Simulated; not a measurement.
# Counting the atoms in a cell of Ca

Ca in the cubic space group Im3̄m, a = 4.323 Å. Cell and atoms were relaxed with PBEsol.

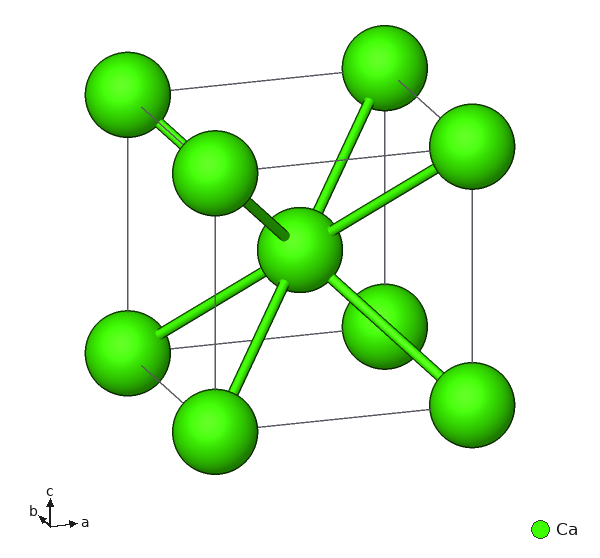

The picture shows more atoms than one cell owns: a corner is shared by eight cells, an edge by four and a face by two. That gives:

| element | place | drawn | share of each | atoms |
| --- | --- | --- | --- | --- |
| Ca | at a corner | 8 | 1/8 | 1 |
| Ca | inside | 1 | 1 | 1 |

So the cell holds 2 Ca.

Its volume is 80.78 Å³ and the atoms in it weigh 80.16 u, so the density is 80.16 × 1.6605 / 80.78 = 1.65 g/cm³.

This is not the usual form of Ca, which has the space group Fm3̄m.

Run time: 0.47 s on 4 threads of AMD EPYC 9R45 (Zen 5), shared host (cell relaxation, PBEsol, Ca, 1 atom, k-mesh 12×12×12, cutoff 420 eV).
